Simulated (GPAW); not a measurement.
# MgS (Niningerite): convergence and level of theory in optics, part 2 of 2

Aim: to see which settings the spectrum of MgS (Niningerite) depends on, and what each costs.

GPAW 26.7.0; DFT, LDA, plane-wave PAW (GPAW data sets), scalar-relativistic, RPA, optical limit.

So far, electronic dielectric constant ε∞, mean over x, y and z (by symmetry where fewer were run): step 4 (dielectric function, RPA) 5.22.

**8. Broadening, 0.02 eV**

Only the lines' width or shape changes, not the transitions.

This step: DFT, LDA, plane-wave PAW (GPAW data sets), scalar-relativistic, RPA, optical limit (GPAW 26.7.0).

df.py

```python
from gpaw.response.df import DielectricFunction

df = DielectricFunction('full.gpw', frequencies={'type': 'nonlinear', 'domega0': 0.03, 'omega2': 8},
                        ecut=80,
                        eta=0.02,
                        nbands=28,
                        txt='df.txt')
for direction in ['x']:
    df.get_dielectric_function(xc='RPA', direction=direction, filename=f'df_{direction}.csv')
```

On the command line:

```sh
$ OMP_NUM_THREADS=1 python df.py
```

Numbers of over 12 decimals in the logs are rounded to 6 here.

What it wrote:

```text
Using integrator: PointIntegrator
NonLinearFrequencyDescriptor(from 0.000 to 109.149 eV, 548 points)
Nonperiodic BCs:  [False False False]
Using integrator: PointIntegrator
NonLinearFrequencyDescriptor(from 0.000 to 109.149 eV, 548 points)
Nonperiodic BCs:  [False False False]

Calculating chi0 body with:
    Ground state adapter containing:
    Number of spins: 1
    Number of kpoints: 2197
    Number of irreducible kpoints: 84
    Number of completely occupied states: 8
    Number of partially occupied states: 8

    Linear response parametrization:
    q_c: [0.0, 0.0, 0.0]
[...]
Calculating chi0 optical extensions with:
    Ground state adapter containing:
    Number of spins: 1
    Number of kpoints: 2197
    Number of irreducible kpoints: 84
    Number of completely occupied states: 8
    Number of partially occupied states: 8

    Linear response parametrization:
    Number of frequency points: 548
    Planewave cutoff: 80.0
    Number of bands: 28
    Number of planewaves: 59
    Broadening (eta): 0.02
Integrating chi0 head and wings.

Symmetries of q_c:
    Direct symmetries (Uq -> q): 48
    Indirect symmetries (TUq -> q): 0
In total 48 allowed symmetries.

84 groups of equivalent kpoints. 96.176604% reduction.

Integral kind: spectral function wings
```

Wall time 8.9 s (1 thread of Arm Neoverse V1, shared host); peak memory 0.28 GiB.

Read-outs, printed or worked out from the files:

| Quantity | Value |
| --- | --- |
| electronic dielectric constant ε∞, mean over x, y and z (by symmetry where fewer were run) | 5.220 |
| centre of weight of the strongest loss peak in the window | 17.41 eV |

The sum runs over mesh points 0.16 Å⁻¹ apart with no interpolation, so peaks are partly noise of the mesh and static values carry its error.

The Im ε has structure finer than the step of the table below, so its rows give means over 1 eV, whole bins alone (the curve runs from 0 to 19.9 eV). Peaks (eV: height): base run 6.0: 15.4, 8.2: 7.34; broadening, 0.02 eV 5.1: 11.5, 5.4: 13.5, 5.6: 15.8, 6.0: 21.7, 6.6: 12.1, 8.2: 8.89, 8.6: 6.24.

The runs together. Im ε against photon energy; means over each step:

| photon energy (eV) | base run | broadening, 0.02 eV |
| --- | --- | --- |
| 1 | 0.0222 | 0.00443 |
| 2 | 0.0552 | 0.0111 |
| 3 | 0.167 | 0.0645 |
| 4 | 1.12 | 0.905 |
| 5 | 6.12 | 6.13 |
| 6 | 11.0 | 11.6 |
| 7 | 6.29 | 6.38 |
| 8 | 6.27 | 6.48 |
| 9 | 4.05 | 3.94 |
| 10 | 3.08 | 3.08 |
| 11 | 2.38 | 2.40 |
| 12 | 1.66 | 1.62 |
| 13 | 1.37 | 1.39 |
| 14 | 0.806 | 0.758 |
| 15 | 0.540 | 0.509 |
| 16 | 0.442 | 0.428 |
| 17 | 0.345 | 0.330 |
| 18 | 0.316 | 0.310 |
| 19 | 0.288 | 0.278 |

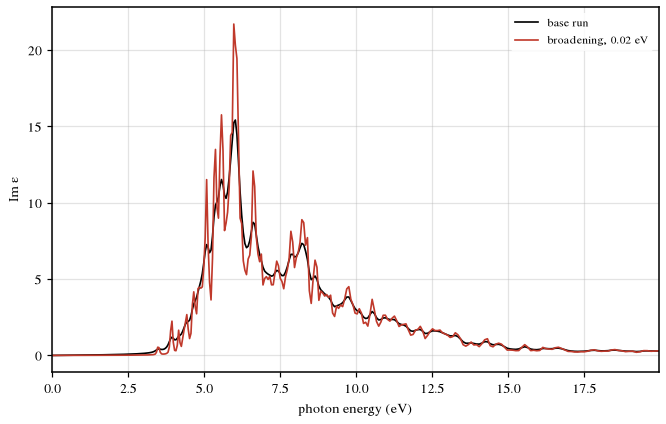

Im ε against photon energy.

ε∞ stays at 5.22 and the centre of weight of the strongest loss peak goes from 17.5 to 17.4 eV, at about the same cost with the bands' step included (this step alone took 8.9 s, against 8.8 s).

**9. Coarser mesh, 8×8×8**

The spectrum is a sum over the zone, so the mesh is the first thing to converge.

This step: DFT, LDA, plane-wave PAW (GPAW data sets), scalar-relativistic, bands at fixed density (GPAW 26.7.0).

nscf.py

```python
from ase.dft.bandgap import bandgap
from gpaw import GPAW, FermiDirac

calc = GPAW('gs.gpw').fixed_density(kpts={'size': (8, 8, 8), 'gamma': True}, nbands=34, convergence={'bands': 28},
                                    occupations=FermiDirac(0.001), txt='nscf.txt')
print('gap (eV)', bandgap(calc, output=None)[0])
print('direct gap (eV)', bandgap(calc, direct=True, output=None)[0])
print('top band over the Fermi level (eV)', min(calc.get_eigenvalues(kpt=k)[27] for k in range(len(calc.get_ibz_k_points()))) - calc.get_fermi_level())
calc.write('full.gpw', mode='all')
```

On the command line:

```sh
$ OMP_NUM_THREADS=1 python nscf.py
```

What it wrote:

```text
Diagonalizing LCAO Hamiltonian
Converting LCAO to pw mode
convergence criteria:
- Maximum integral of absolute [eigenst]ate change: 4e-08 eV^2 / valence electron
maximum number of iterations: 150

SCF iterations
|iter     |      energy | eigst |  dens |
|iter:   1||             | +3.11 |       |
|iter:   2||             | +1.46 |       |
|iter:   3||             | -0.38 |       |
[...]
|iter:   7||             | -6.22 |       |
|iter:   8||             | -7.20 |       |
|iter:   9||             | -7.78c|       |
SCF steps: 9
  __  _  _
 | _ |_)|_||  |
 |__||  | ||/\| - 26.7.0

Versions:
  Python: 3.12.14
  ASE:    3.29.0
  Numpy:  2.5.5
  Scipy:  1.18.1
  Libxc:  7.0.0

Input parameters:
  mode=PW(ecut=400.0),
  convergence={'bands': 28},
  gpts=array([18, 18, 18]),
  kpts=MonkhorstPack(size=(8, 8, 8), gamma=True),
  maxiter=150,
  nbands=34,
  occupations=Occupations(name='fermi-dirac', width=0.001, fixmagmom=False),
  parallel={},
  xc=XC(name='LDA')

--- standard output ---
gap (eV) 2.565554
direct gap (eV) 3.487102
top band over the Fermi level (eV) 28.602202
```

Wall time 15 s (1 thread); peak memory 0.14 GiB.

Numbers from this step:

| Item | Value |
| --- | --- |
| gap on the k-mesh | 2.566 eV |

Against step 3 (now k-mesh 8×8×8), the gap on the k-mesh goes from 2.63 to 2.57 eV.

**10. Dielectric function on the coarser mesh, 8×8×8**

A change of the response mesh tests the sum over the zone.

This step: DFT, LDA, plane-wave PAW (GPAW data sets), scalar-relativistic, RPA, optical limit (GPAW 26.7.0).

Edit df.py of step 8 so:

```diff
@@ -4,3 +4,3 @@
                         ecut=80,
-                        eta=0.02,
+                        eta=0.1,
                         nbands=28,
```

On the command line:

```sh
$ OMP_NUM_THREADS=1 python df.py
```

What it wrote:

```text
Using integrator: PointIntegrator
NonLinearFrequencyDescriptor(from 0.000 to 109.149 eV, 548 points)
Nonperiodic BCs:  [False False False]
Using integrator: PointIntegrator
NonLinearFrequencyDescriptor(from 0.000 to 109.149 eV, 548 points)
Nonperiodic BCs:  [False False False]

Calculating chi0 body with:
    Ground state adapter containing:
    Number of spins: 1
    Number of kpoints: 512
    Number of irreducible kpoints: 29
    Number of completely occupied states: 8
    Number of partially occupied states: 8

    Linear response parametrization:
    q_c: [0.0, 0.0, 0.0]
[...]
Calculating chi0 optical extensions with:
    Ground state adapter containing:
    Number of spins: 1
    Number of kpoints: 512
    Number of irreducible kpoints: 29
    Number of completely occupied states: 8
    Number of partially occupied states: 8

    Linear response parametrization:
    Number of frequency points: 548
    Planewave cutoff: 80.0
    Number of bands: 28
    Number of planewaves: 59
    Broadening (eta): 0.1
Integrating chi0 head and wings.

Symmetries of q_c:
    Direct symmetries (Uq -> q): 48
    Indirect symmetries (TUq -> q): 0
In total 48 allowed symmetries.

29 groups of equivalent kpoints. 94.3359375% reduction.

Integral kind: spectral function wings
```

Elapsed: 4.9 s, on 1 thread; peak memory 0.28 GiB.

Read-outs, printed or worked out from the files:

- electronic dielectric constant ε∞, mean over x, y and z (by symmetry where fewer were run): 5.262

The sum runs over mesh points 0.26 Å⁻¹ apart with no interpolation, so peaks are partly noise of the mesh and static values carry its error.

The Im ε has structure finer than the step of the table below, so its rows give means over 1 eV, whole bins alone (the curve runs from 0 to 19.9 eV). Peaks (eV: height): base run 6.0: 15.4, 8.2: 7.34; dielectric function on the coarser mesh, 8×8×8 5.1: 8.86, 5.9: 17.9, 7.3: 8.68.

The runs together. The Im ε by photon energy; means over each step:

| photon energy (eV) | base run | dielectric function on the coarser mesh, 8×8×8 |
| --- | --- | --- |
| 1 | 0.0222 | 0.0230 |
| 2 | 0.0552 | 0.0585 |
| 3 | 0.167 | 0.267 |
| 4 | 1.12 | 1.31 |
| 5 | 6.12 | 6.13 |
| 6 | 11.0 | 10.8 |
| 7 | 6.29 | 6.29 |
| 8 | 6.27 | 6.36 |
| 9 | 4.05 | 4.10 |
| 10 | 3.08 | 2.89 |
| 11 | 2.38 | 2.64 |
| 12 | 1.66 | 1.51 |
| 13 | 1.37 | 1.38 |
| 14 | 0.806 | 0.843 |
| 15 | 0.540 | 0.476 |
| 16 | 0.442 | 0.498 |
| 17 | 0.345 | 0.394 |
| 18 | 0.316 | 0.228 |
| 19 | 0.288 | 0.296 |

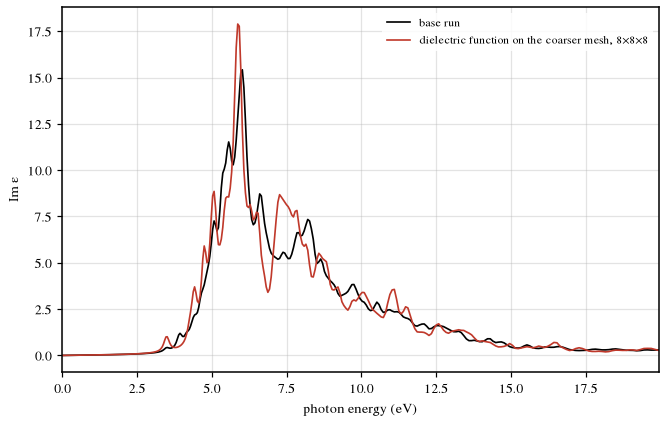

Im ε against photon energy.

ε∞ goes from 5.22 to 5.26, in 42 % of the base run's time with the bands' step included (this step alone took 4.9 s, against 8.8 s).

**11. Cost and result**

Times include the step that made the bands; memory is that of the last step alone.

Times are for 1 thread of Arm Neoverse V1, shared host. The runs compared:

| no. | run | electronic dielectric constant ε∞, mean over x, y and z (by symmetry where fewer were run) | time | memory (GiB) |
| --- | --- | --- | --- | --- |
| 1 | dielectric function, RPA | 5.219 | 48 s | 0.28 |
| 2 | scissors of 1.5 eV | 4.492 | 48 s | 0.28 |
| 3 | ALDA kernel | 5.551 | 49 s | 0.51 |
| 4 | bootstrap kernel with scissors of 1 eV | 5.402 | 48 s | 0.28 |
| 5 | broadening, 0.02 eV (k not converged) | 5.220 | 48 s | 0.28 |
| 6 | dielectric function on the coarser mesh, 8×8×8 (k not converged) | 5.262 | 20 s | 0.28 |

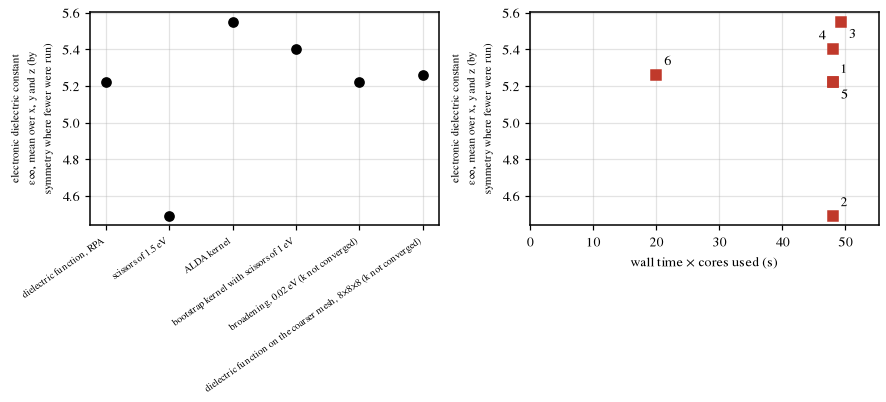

The series as plots; the last panel sets the first result against cost, with the runs numbered as in the table.

**12. Outcome**

```json
{"electronic dielectric constant ε∞, mean over x, y and z (by symmetry where fewer were run) (RPA)": "5.22", "main peak of Im epsilon, first axis": "6.00 eV", "centre of weight of the strongest loss peak in the window, first axis": "17.5 eV"}
```

What this shows: ε∞ moves most in “scissors of 1.5 eV” (-14 %), “ALDA kernel” (+6 %) and “bootstrap kernel with scissors of 1 eV” (+4 %). It changes by under 1 % in “dielectric function on the coarser mesh, 8×8×8” and “broadening, 0.02 eV”. On the mesh the gap is 2.63 eV and the least direct gap 3.49 eV, so on this mesh the band edges lie at different points. Across the runs of step 11 the electronic dielectric constant ε∞, mean over x, y and z (by symmetry where fewer were run) runs from 4.49 (scissors of 1.5 eV) to 5.55 (ALDA kernel), while the wall time spans a factor of 2.5. In the base spectrum excitons and phonon-assisted transitions are missing; LDA gaps are as a rule too small, which pulls the onset down and ε∞ up. Long-range and bootstrap kernels model the attraction of electron and hole only roughly. The sum runs over mesh points, so small or evenly spaced maxima can still be ripples of the mesh.

[Machine, clock and banner lines and Python warnings are left out of the logs.]

[Logs are printed without paths, hosts, clocks, repeated set-up lines and the standing remarks that a program may print on its own settings, such as how far it seeks lower states.]

[Hosts, paths, dates, database ids (printed as entryN), source tags and the programs' standing remarks are cut or masked in the printed files.]
